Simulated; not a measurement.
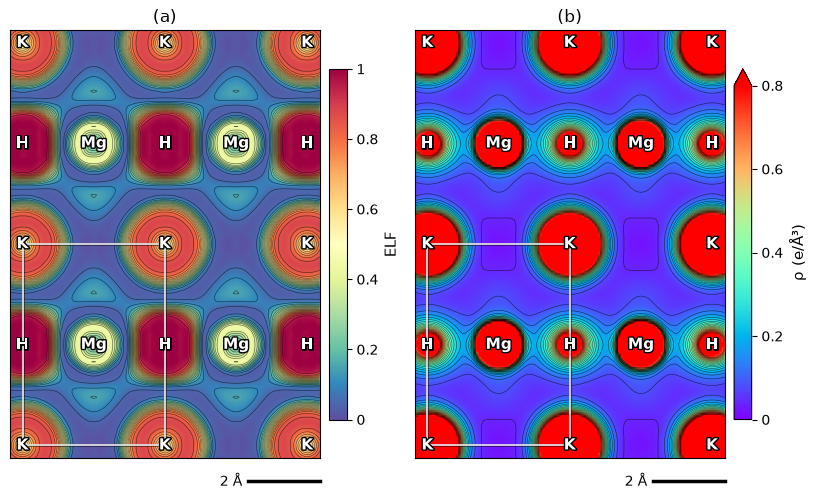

The picture shows: KMgH$_{3}$. (a) electron localisation function; (b) valence charge density (pseudo) on the (110) plane of the conventional cell.

Space group P-4m2; changed on purpose from its base cell (mode 10 frozen in at -0.180 Å, equal normal strain along x and y +0.0000).

Computed with an electronic-structure code, DFT PBEsol, scalar-relativistic, plane waves, PAW.

**Interpret the plot.**

The section cuts through K, Mg and H sites.
Mg–H (1.99 Å): ρ at the midpoint is about 0.19 e/Å³; the ELF climbs to about 1 towards the hydrogen (a hydride-like H with a filled shell, bound largely ionically).
K–H (2.81 Å): the density is about 0.08 e/Å³ at the midpoint; the ELF climbs to about 1 towards the hydrogen: an ionic contact to a hydride ion.
Between the atoms the lowest density in this plane is 0.02 e/Å³.
The features right at K lie inside the PAW spheres, where the map follows smoothed inner orbitals and isn't to be read closely.

**Metal or insulator at this level of theory?**

It is gapped, with a Kohn–Sham gap of 2.3 eV on the k-point mesh (the band edges may lie off the mesh, which would make the gap smaller).

Run time: the PBEsol single point behind this (5 atoms in its input) needed 6.4 s (wall time) on one thread of Intel Xeon 6975P-C (Granite Rapids), with a peak memory of 0.44 GiB. Launch command: `dft run input.yaml --threads 1 --pin off --max-ram 2048MiB --backend cpu --events-out ev --progress --plain --runs-dir out`. The host was shared with other jobs. The program was a development build.
